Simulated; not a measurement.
**C: relaxing cell and atoms, phonons and elastic constants**

Aim: for C, 3 runs in a chain (relaxing cell and atoms, phonons and elastic constants).

Computed with an electronic-structure code (DFT PBEsol, scalar-relativistic, plane waves, PAW, unless a step's input says otherwise).

**Experimental background.**

“Orientation Dependence of Cathodoluminescence and Photoluminescence Spectroscopy of Defects in Chemical-Vapor-Deposited Diamond Microcrystal”, 2020, pmc:7730111 reports, for a bulk crystal of C at 300 K: Raman line 1330.6 cm⁻¹.

From “Equation of state of cubic boron nitride at high pressures and temperatures”, 2007, arxiv:cond-mat/0702656, for a bulk crystal of C: bulk modulus 442 ± 5 GPa.

“Characterization of the Materials Synthesized by High Pressure-High Temperature Treatment of a Polymer Derived t-BC2N Ceramic”, 2011, pmc:5448883 quotes, for a powder of C: lattice constant a 3.567 Å.

The results are compared with them further down.

## Step 1: Starting point

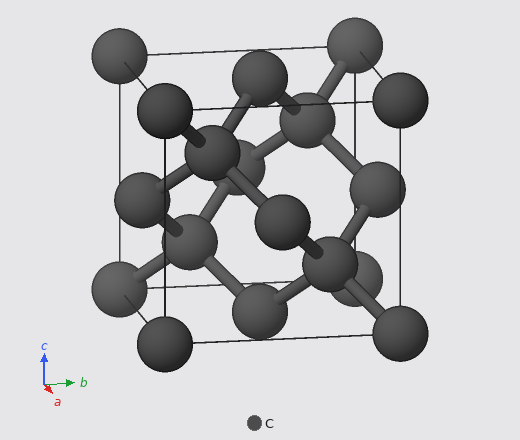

The starting structure, seen slightly off an axis (carbon dark grey). Atoms on the faces are drawn again on the opposite ones. The cell drawn here is the conventional one.

As a file:

```
CELL_PARAMETERS angstrom
0.00000 1.78350 1.78350
1.78350 0.00000 1.78350
1.78350 1.78350 0.00000
ATOMIC_POSITIONS crystal
C 0.00000 0.00000 0.00000
C 0.25000 0.25000 0.25000
```

## Step 2: Relaxing cell and atoms: C, no spin

input.yaml

```yaml
crystal:
  lattice:
    - [0.0, 1.7835, 1.7835]
    - [1.7835, 0.0, 1.7835]
    - [1.7835, 1.7835, 0.0]
  atoms:
    - { symbol: C, position: [0.0, 0.0, 0.0] }
    - { symbol: C, position: [0.25, 0.25, 0.25] }
scf:
  occupations: { method: fixed }
output:
  forces: true
  stress: true
  eigenvalues: true
hamiltonian:
  xc: pbesol
kpoints:
  mp_grid: { grid: [10, 10, 10] }
relax:
  f_tol: 0.002
  cell: { stress_tol: 0.02 }
```

The run is started by

```
> dft run input.yaml --threads 8 --pin off --max-ram 24576MiB --backend cpu --events-out ev --progress --plain --runs-dir out
```

Log:

```text
Warning: RAYON_NUM_THREADS=8 ignored (pool sized by the plan → 8); use --threads N
Engine: dft, x86_64-unknown-linux-gnu
Pseudopotentials: kind: paw
Pseudopotential: C, paw, valence charge 4, recommended cutoff 420 eV (normal), C.paw
Functional definition: PBEsol
  exchange = pbesol_x
  correlation = pbesol_c
Crystal: 2 atoms, lattice volume = 11.346 Å³
Basis set: ecut = 420 eV, 229 PW (Γ), exchange–correlation on 36×36×36 points (8 copies of the dense FFT grid, shifted against one another)
Bands: 8, of which v1, the nominal top of the filled ones, is band 4 counted from 1 (3 counted from 0)
Symmetry: 48 space group operations
Space group: Fd-3m (ITA 227), of the structure as read, at distance tolerance 2.2e-5 Å
k-points: 47 of 1000
Non-local potential: C, projectors of the file, l = 0: 2, l = 1: 2, l = 2: 1
PAW form: soft (Blöchl's): semilocal exchange-correlation on the pseudo side does not see the compensation charge
PAW frozen core: C, regenerated for the run's functional, and the local potential with it (the file was generated under x = pbe(κ = 0.804, μ = 0.2195149727645171), c = pbe(β = 0.06672455060314922))
PAW one-centre angular grid: C, 110 points (default); XC on 64 Gauss nodes
Initial density: superposition of atomic densities (neutral atoms: chi_scale 0, normalization atom), corrected by the library's trained network
Initial wavefunctions: pseudopotential atomic-orbital guess
Functional: x = pbesol(κ = 0.804, μ = 0.12345679012345678), c = pbesol(β = 0.046)
SCF iter   1: F=—  HF=-493.334572 eV  |F-HF|=—  |Δ(HF+E_count)|=         —  Δρ=5.26e-3  dr2=2.59e-3  ethr=1.77e-3  ⟨swp⟩=3.9  Hψ=2237  notcnv=0  defer=69
preconditioner: auto → none  [insulator: Δε(μ)=4.015 eV  Ē_g=19.577 eV  n_scr=0 (ndim 8)  ℏωp=31.2 eV  f_vac=0.000  ε∞_Penn≈3.5]
SCF iter   2: F=—  HF=-493.333825 eV  |F-HF|=—  |Δ(HF+E_count)|=   7.47e-4  Δρ=1.92e-3  dr2=3.22e-4  ethr=3.24e-5  ⟨swp⟩=2.0  Hψ=848  notcnv=0  defer=91
SCF iter   3: F=—  HF=-493.333778 eV  |F-HF|=—  |Δ(HF+E_count)|=   4.71e-5  Δρ=2.40e-4  dr2=2.37e-6  ethr=4.03e-6  ⟨swp⟩=3.0  Hψ=661  notcnv=0  defer=91
SCF iter   4: F=—  HF=-493.333780 eV  |F-HF|=—  |Δ(HF+E_count)|=   2.30e-6  Δρ=2.37e-5  dr2=3.99e-8  ethr=2.96e-8  ⟨swp⟩=2.0  Hψ=548  notcnv=0
iter 5 did not close the SCF: its close was put off for the readings that it lacked (scf_convergence_deferred on its scf_iter line)
SCF iter   5: F=-493.333780 eV  HF=-493.333780 eV  |F-HF|=9.45e-11  |Δ(HF+E_count)|=   1.46e-8  Δρ=2.02e-6  dr2=1.23e-10  ethr=4.99e-10  ⟨swp⟩=2.6  Hψ=581  notcnv=0
SCF iter   6: F=-493.333780 eV  HF=-493.333780 eV  |F-HF|=0.00e0  |Δ(HF+E_count)|=  1.00e-10  Δρ=4.43e-8  dr2=4.58e-14  ethr=1.54e-12  ⟨swp⟩=2.4  Hψ=1676  notcnv=0
SCF 1 converged in 6 iterations: F = -493.333780 eV  dr2 = 4.58e-14
relax step   1: F+E_penalty+E_count = -493.33378009 eV  Δ(F+E_penalty+E_count) = +0.000e0 eV  max|allowed force component| = 2.776e-17 eV/Å  Δτ_max = 0.0000 Å  P = -4.912 GPa  Ω = 11.346 Å³  (6 SCF iters, dr2 threshold 1.00e-7 eV, accepted)
Crystal: 2 atoms, lattice volume = 11.270 Å³
Initial density: handed on by an earlier stage of this run
Initial wavefunctions: those handed on with the density
iter 1 solved again at ethr=3.87e-6 eV; its pass at ethr=3.10e-3 eV (dr2=3.09e-4 eV) is discarded
SCF iter   1: F=—  HF=-493.336014 eV  |F-HF|=—  |Δ(HF+E_count)|=         —  Δρ=1.77e-3  dr2=3.00e-4  ethr=3.87e-6  ⟨swp⟩=1.0  Hψ=2439  notcnv=0  defer=1
preconditioner: auto → none  [insulator: Δε(μ)=4.066 eV  Ē_g=19.675 eV  n_scr=0 (ndim 8)  ℏωp=31.3 eV  f_vac=0.000  ε∞_Penn≈3.5]
SCF iter   2: F=—  HF=-493.335914 eV  |F-HF|=—  |Δ(HF+E_count)|=   1.00e-4  Δρ=6.12e-4  dr2=3.74e-5  ethr=3.75e-6  ⟨swp⟩=3.0  Hψ=643  notcnv=0  defer=83
SCF iter   3: F=—  HF=-493.335901 eV  |F-HF|=—  |Δ(HF+E_count)|=   1.24e-5  Δρ=4.80e-5  dr2=9.58e-8  ethr=2.50e-9  ⟨swp⟩=5.0  Hψ=2387  notcnv=0
SCF iter   4: F=-493.335902 eV  HF=-493.335902 eV  |F-HF|=4.72e-11  |Δ(HF+E_count)|=   9.92e-8  Δρ=1.72e-6  dr2=1.73e-10  ethr=1.20e-9  ⟨swp⟩=2.2  Hψ=1378  notcnv=0
SCF 2 converged in 4 iterations: F = -493.335902 eV  dr2 = 1.73e-10
relax step   2: F+E_penalty+E_count = -493.33590157 eV  Δ(F+E_penalty+E_count) = -2.121e-3 eV  max|allowed force component| = 9.252e-17 eV/Å  Δτ_max = 0.0000 Å  P = -1.888 GPa  Ω = 11.270 Å³  energy of the carried Pulay correction = +4.976e-4 eV  (4 SCF iters, dr2 threshold 2.00e-7 eV, accepted)
Crystal: 2 atoms, lattice volume = 11.223 Å³
iter 1 solved again at ethr=1.51e-6 eV; its pass at ethr=3.10e-3 eV (dr2=1.21e-4 eV) is discarded
SCF iter   1: F=—  HF=-493.336529 eV  |F-HF|=—  |Δ(HF+E_count)|=         —  Δρ=1.11e-3  dr2=1.17e-4  ethr=1.51e-6  ⟨swp⟩=1.0  Hψ=2438  notcnv=0
preconditioner: auto → none  [insulator: Δε(μ)=4.072 eV  Ē_g=19.736 eV  n_scr=0 (ndim 8)  ℏωp=31.4 eV  f_vac=0.000  ε∞_Penn≈3.5]
SCF iter   2: F=—  HF=-493.336490 eV  |F-HF|=—  |Δ(HF+E_count)|=   3.88e-5  Δρ=3.83e-4  dr2=1.46e-5  ethr=1.46e-6  ⟨swp⟩=2.0  Hψ=550  notcnv=0
SCF iter   3: F=-493.336485 eV  HF=-493.336485 eV  |F-HF|=3.62e-8  |Δ(HF+E_count)|=   4.37e-6  Δρ=3.01e-5  dr2=3.73e-8  ethr=2.50e-9  ⟨swp⟩=4.9  Hψ=2308  notcnv=0
SCF 3 converged in 3 iterations: F = -493.336485 eV  dr2 = 3.73e-8
relax step   3: F+E_penalty+E_count = -493.33648540 eV  Δ(F+E_penalty+E_count) = -5.838e-4 eV  max|allowed force component| = 1.284e-16 eV/Å  Δτ_max = 0.0000 Å  P = +0.029 GPa  Ω = 11.223 Å³  energy of the carried Pulay correction = +8.065e-4 eV  (3 SCF iters, dr2 threshold 2.00e-7 eV, accepted)
iter 1 solved again at ethr=6.76e-10 eV; its pass at ethr=3.10e-3 eV (dr2=5.41e-8 eV) is discarded
SCF iter   1: F=—  HF=-493.336480 eV  |F-HF|=—  |Δ(HF+E_count)|=         —  Δρ=3.57e-5  dr2=5.32e-8  ethr=6.76e-10  ⟨swp⟩=1.0  Hψ=2438  notcnv=0
preconditioner: auto → none  [insulator: Δε(μ)=4.065 eV  Ē_g=19.736 eV  n_scr=0 (ndim 8)  ℏωp=31.4 eV  f_vac=0.000  ε∞_Penn≈3.5]
SCF iter   2: F=—  HF=-493.336481 eV  |F-HF|=—  |Δ(HF+E_count)|=   2.27e-7  Δρ=1.54e-5  dr2=9.06e-9  ethr=6.65e-10  ⟨swp⟩=2.0  Hψ=544  notcnv=0
SCF iter   3: F=-493.336481 eV  HF=-493.336481 eV  |F-HF|=1.79e-10  |Δ(HF+E_count)|=   5.91e-9  Δρ=1.59e-6  dr2=1.36e-10  ethr=2.72e-11  ⟨swp⟩=4.0  Hψ=1147  notcnv=0
SCF 4 converged in 3 iterations: F = -493.336481 eV  dr2 = 1.36e-10
relax step   4: F+E_penalty+E_count = -493.33648071 eV  Δ(F+E_penalty+E_count) = +4.687e-6 eV  max|allowed force component| = 8.789e-17 eV/Å  Δτ_max = 0.0000 Å  P = -0.003 GPa  Ω = 11.223 Å³  energy of the carried Pulay correction = +8.018e-4 eV  (3 SCF iters, dr2 threshold 2.17e-9 eV, accepted)
Initial wavefunctions: pseudopotential atomic-orbital guess (no wavefunctions were taken with the density)
iter 1 solved again at ethr=1.10e-8 eV; its pass at ethr=3.10e-3 eV (dr2=8.83e-7 eV) is discarded
SCF iter   1: F=—  HF=-493.335755 eV  |F-HF|=—  |Δ(HF+E_count)|=         —  Δρ=8.79e-5  dr2=1.23e-7  ethr=1.10e-8  ⟨swp⟩=2.5  Hψ=3279  notcnv=0  defer=75
preconditioner: auto → none  [insulator: Δε(μ)=4.066 eV  Ē_g=19.736 eV  n_scr=0 (ndim 8)  ℏωp=31.4 eV  f_vac=0.000  ε∞_Penn≈3.5]
SCF iter   2: F=—  HF=-493.335755 eV  |F-HF|=—  |Δ(HF+E_count)|=   3.02e-7  Δρ=4.34e-5  dr2=2.75e-8  ethr=1.54e-9  ⟨swp⟩=1.0  Hψ=376  notcnv=0  defer=75
SCF iter   3: F=—  HF=-493.335755 eV  |F-HF|=—  |Δ(HF+E_count)|=   3.15e-8  Δρ=2.12e-6  dr2=6.33e-11  ethr=3.44e-10  ⟨swp⟩=2.0  Hψ=564  notcnv=0  defer=75
SCF iter   4: F=-493.335755 eV  HF=-493.335755 eV  |F-HF|=9.09e-13  |Δ(HF+E_count)|=  1.15e-10  Δρ=1.81e-7  dr2=7.88e-13  ethr=1.00e-12  ⟨swp⟩=7.8  Hψ=2037  notcnv=0
SCF 5 converged in 4 iterations: F = -493.335755 eV  dr2 = 7.88e-13
relax step   5: F+E_penalty+E_count = -493.33575536 eV  Δ(F+E_penalty+E_count) = +7.253e-4 eV  max|allowed force component| = 1.295e-16 eV/Å  Δτ_max = 0.0000 Å  P = -0.110 GPa  Ω = 11.223 Å³  stress off target by 1.10e-1 GPa  SCF on the basis re-selected at this cell (its energy is not comparable with the rows above)  (4 SCF iters)
basis re-selected at this cell: Δ(F+E_penalty+E_count) = +7.253e-4 eV, ΔP = -0.106 GPa vs the last step (what re-selecting the basis moved, of the pressure what is left beyond the Pulay correction that the steps carried, after the strain that the cell walked since its last selection, with what the two solves' SCF thresholds leave and, on support functions, any second-order correction that the steps lacked; it is no measure of the basis error at this ecutwfc). This SCF's stress stands 1.10e-1 GPa from its target on what of the cell is left free (relax.cell.stress_tol is 2.00e-2 GPa) and its largest allowed force component is 1.30e-16 eV/Å (relax.f_tol is 2.00e-3 eV/Å): not within both, so this SCF does not close the relaxation
Crystal: 2 atoms, lattice volume = 11.221 Å³
iter 1 solved again at ethr=4.63e-9 eV; its pass at ethr=3.10e-3 eV (dr2=3.71e-7 eV) is discarded
SCF iter   1: F=—  HF=-493.335773 eV  |F-HF|=—  |Δ(HF+E_count)|=         —  Δρ=6.13e-5  dr2=3.59e-7  ethr=4.63e-9  ⟨swp⟩=1.0  Hψ=2438  notcnv=0
preconditioner: auto → none  [insulator: Δε(μ)=4.066 eV  Ē_g=19.739 eV  n_scr=0 (ndim 8)  ℏωp=31.4 eV  f_vac=0.000  ε∞_Penn≈3.5]
SCF iter   2: F=—  HF=-493.335773 eV  |F-HF|=—  |Δ(HF+E_count)|=   1.03e-7  Δρ=2.12e-5  dr2=4.48e-8  ethr=4.49e-9  ⟨swp⟩=2.0  Hψ=549  notcnv=0
SCF iter   3: F=-493.335773 eV  HF=-493.335773 eV  |F-HF|=1.10e-10  |Δ(HF+E_count)|=   1.35e-8  Δρ=1.66e-6  dr2=1.14e-10  ethr=3.75e-10  ⟨swp⟩=5.0  Hψ=1717  notcnv=0
SCF 6 converged in 3 iterations: F = -493.335773 eV  dr2 = 1.14e-10
relax step   6: F+E_penalty+E_count = -493.33577325 eV  Δ(F+E_penalty+E_count) = -1.788e-5 eV  max|allowed force component| = 1.573e-16 eV/Å  Δτ_max = 0.0000 Å  P = -0.004 GPa  Ω = 11.221 Å³  energy of the carried Pulay correction = +1.696e-5 eV  (3 SCF iters, dr2 threshold 3.00e-8 eV, accepted)
iter 1 solved again at ethr=8.40e-9 eV; its pass at ethr=3.10e-3 eV (dr2=6.72e-7 eV) is discarded
SCF iter   1: F=—  HF=-493.335773 eV  |F-HF|=—  |Δ(HF+E_count)|=         —  Δρ=1.65e-6  dr2=1.16e-10  ethr=8.40e-9  ⟨swp⟩=2.5  Hψ=3283  notcnv=0  defer=75
SCF iter   2: F=—  HF=-493.335773 eV  |F-HF|=—  |Δ(HF+E_count)|=   2.23e-7  Δρ=8.32e-7  dr2=2.85e-11  ethr=1.45e-12  ⟨swp⟩=2.2  Hψ=551  notcnv=0  defer=75
SCF iter   3: F=-493.335773 eV  HF=-493.335773 eV  |F-HF|=3.41e-13  |Δ(HF+E_count)|=  3.25e-11  Δρ=8.52e-8  dr2=5.89e-13  ethr=1.00e-12  ⟨swp⟩=6.8  Hψ=2214  notcnv=0
SCF 7 converged in 3 iterations: F = -493.335773 eV  dr2 = 5.89e-13
relax step   7: F+E_penalty+E_count = -493.33577325 eV  Δ(F+E_penalty+E_count) = -1.864e-11 eV  max|allowed force component| = 2.313e-16 eV/Å  Δτ_max = 0.0000 Å  P = -0.005 GPa  Ω = 11.221 Å³  stress off target by 4.54e-3 GPa  SCF on the basis re-selected at this cell (its energy is not comparable with the rows above)  (3 SCF iters)
basis re-selected at this cell: Δ(F+E_penalty+E_count) = -1.864e-11 eV, ΔP = -0.001 GPa vs the last step (what re-selecting the basis moved, of the pressure what is left beyond the Pulay correction that the steps carried, after the strain that the cell walked since its last selection, with what the two solves' SCF thresholds leave and, on support functions, any second-order correction that the steps lacked; it is no measure of the basis error at this ecutwfc). This SCF's stress stands 4.54e-3 GPa from its target on what of the cell is left free (relax.cell.stress_tol is 2.00e-2 GPa) and its largest allowed force component is 2.31e-16 eV/Å (relax.f_tol is 2.00e-3 eV/Å): within both
SCF converged after 3 iterations
Free energy (F): -493.335773 eV
Harris-Foulkes:  -493.335773 eV  (|F-HF|=3.41e-13)
Internal energy: -493.335773 eV  (E = F + TS)
E sigma→0 (E₀):  -493.335773 eV
Fermi energy:    13.486885 eV
--- Per-component energies (eV) ---
  E_band       = 35.319757
  E_kinetic    = 184.676570
  E_local      = -120.850299  (includes V_loc(G=0)·N_el)
  E_nonlocal   = 53.508706
  E_hartree    = 26.158391
  E_xc         = -96.918996
  E_vxc        = -120.694494  (∫ρ·V_xc dr)
  E_paw        = -190.725258  (= ΣΔE_a)
  E_vpaw       = -13.637519  (= ΣTr[D̂ρ^β])
  E_aug_tail   = 0.000017  (compensation charges beyond the density's cutoff)
  E_ewald      = -349.227105
  E_core_change = 0.042201  (= ΣΔE_core)
  E_smearing   = -0.000000  (= −TS)
  E_closure    = 0.000000  (closes the sum)
  Σ components = -493.335773   (vs F -493.335773, Δ=0.00e0)
--- Forces (eV/Å), atoms counted from 1 ---
  atom   1  C      0.00000000    -0.00000000    -0.00000000
  atom   2  C     -0.00000000     0.00000000     0.00000000
  max |Σ_I F_I| component: 1.85e-17 eV/Å
--- Stress (GPa, compression-positive) ---
       -0.004542      -0.000000      -0.000000
       -0.000000      -0.004542      -0.000000
       -0.000000      -0.000000      -0.004542
  P = ⅓ Tr σ = -0.0045 GPa (-0.045 kbar)
--- Band table (eV; the first three rows and the last of 47) ---
  k-point 0: bands = ["-8.1814", "13.4869", "13.4869", "13.4869", "19.0572", "19.0572", "19.0572", "27.0473"]
  k-point 1: bands = ["-7.9019", "11.7846", "13.0306", "13.0306", "19.6542", "19.6542", "20.0233", "27.2596"]
  k-point 2: bands = ["-7.0681", "8.5417", "12.1395", "12.1395", "20.7976", "20.7976", "21.2673", "27.8411"]
  k-point 46: bands = ["1.3603", "1.3603", "5.1860", "5.1860", "22.7847", "22.7847", "27.0577", "27.0577"]
--- Relaxed structure (5 steps of the walk, 5 accepted, 2 SCFs on fresh bases) ---
  F+E_penalty+E_count = -493.33577325 eV   max|allowed force component| = 2.313e-16 eV/Å   (the final SCF, on the basis selected at the relaxed cell)
  cell:  # Å, volume = 11.2208 Å³
    - [7.981422609527011e-35, 1.7769063381876822, 1.7769063381876822]
    - [1.7769063381876822, -5.937302647255988e-34, 1.7769063381876822]
    - [1.7769063381876822, 1.7769063381876822, -4.378835340769648e-34]
  atoms:
    - { symbol: C, position: [3.65577534766524e-36, -8.155191160176305e-36, 1.3779460925815135e-35] }
    - { symbol: C, position: [0.25, 0.25, 0.25] }
```

It took 0.88 s on 8 threads of Intel Xeon Platinum 8488C (Sapphire Rapids), shared host; peak memory 0.32 GiB.

The steps of the relaxation:

| step | E - E(step 1) (eV/cell) | largest force component (eV/Å) | pressure (GPa) | volume (Å³) |
| --- | --- | --- | --- | --- |
| 1 | 0.0000 | 0.0000 | -4.91 | 11.35 |
| 2 | -0.0021 | 0.0000 | -1.89 | 11.27 |
| 3 | -0.0027 | 0.0000 | 0.03 | 11.22 |
| 4 | -0.0027 | 0.0000 | 0.00 | 11.22 |
| 5 | -0.0020 | 0.0000 | -0.11 | 11.22 |
| 6 | -0.0020 | 0.0000 | 0.00 | 11.22 |
| 7 | -0.0020 | 0.0000 | 0.00 | 11.22 |

Step 1 is the start. Steps 5, 7 each repeat the geometry before them on a plane-wave basis chosen anew, so the energy can jump there without any move.

Lengths and angles in the start's conventional setting:

|  | before | after | change |
| --- | --- | --- | --- |
| a (Å) | 3.567 | 3.554 | -0.4 % |
| b (Å) | 3.567 | 3.554 | -0.4 % |
| c (Å) | 3.567 | 3.554 | -0.4 % |
| volume (Å³/atom) | 5.67 | 5.61 | -1.1 % |
| shortest distance (Å) | 1.545 | 1.539 | -0.4 % |
| space group (0.01 Å) | Fd-3m | Fd-3m | same |

The run keeps the 48 symmetry operations of the start, so it could not have lowered the symmetry.

(Part 1 of 2 ends here.)
